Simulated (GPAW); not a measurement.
# Reflection and absorption of AlP

AlP (space group F4̄3m, No. 216), a = 5.463 Å. The run used LDA in GPAW, in the random-phase approximation with local fields, on a mesh of 16 × 16 × 16 k-points, with Lorentzian lines of 0.20 eV full width, widened afterwards by a Gaussian of 0.37 eV to dampen the ripples of the k-mesh. The curves follow from the dielectric function.

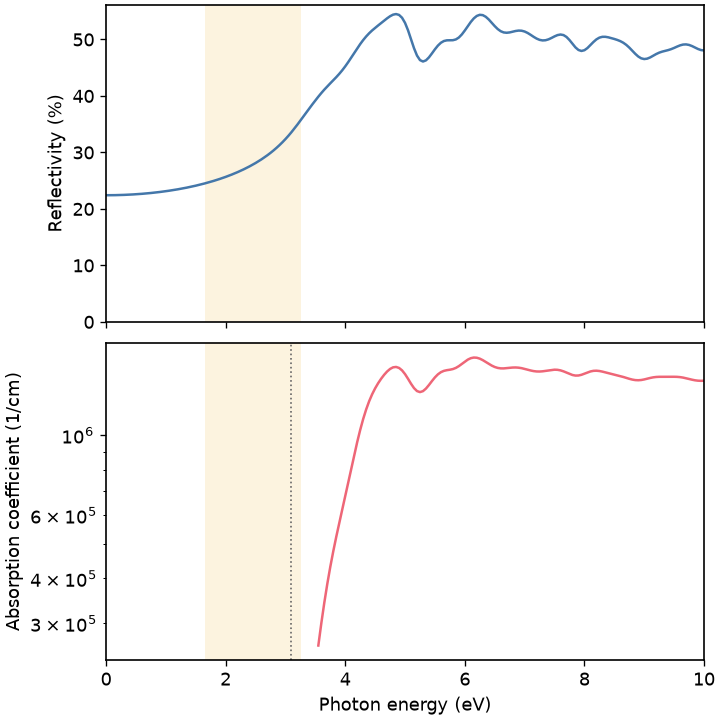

At normal incidence a surface in air reflects 25.7 % of light of 2.0 eV. The dotted line marks the smallest vertical gap on the mesh, 3.10 eV. The absorption curve is drawn from 3.5 eV on, since nearer the gap the width of the lines shapes it. At 4.5 eV the coefficient is 1.4 × 10⁶ per cm, so the intensity falls to 1/e within 7.40 nm. Visible light is shaded.

Weak waves in the curves can still stem from the k-mesh. Excitons are missing, so measured absorption is stronger near its onset. The smallest gap of all, 1.45 eV on the mesh, is indirect; the weak absorption that sets in there needs phonons and is missing here. LDA as a rule gives too small gaps, so direct absorption probably starts at a higher energy in the real crystal.

Unless a measurement is named, the values are calculated.

Wall times in the study that this comes from, which may hold more runs than are used here (GPAW, LDA, AlP, 2 atoms, cutoff 450 eV), all on 1 thread of Arm Neoverse V2, shared host:

| run | k-mesh | local-field cutoff | wall time |
| --- | --- | --- | --- |
| SCF | 7×7×7 | – | 2.4 s |
| states at fixed density | 16×16×16 | – | 49 s |
| dielectric function | 16×16×16 | 120 eV | 9.8 s |

Each time is that of one step. Some steps read the files of earlier runs, which need not all be listed here.
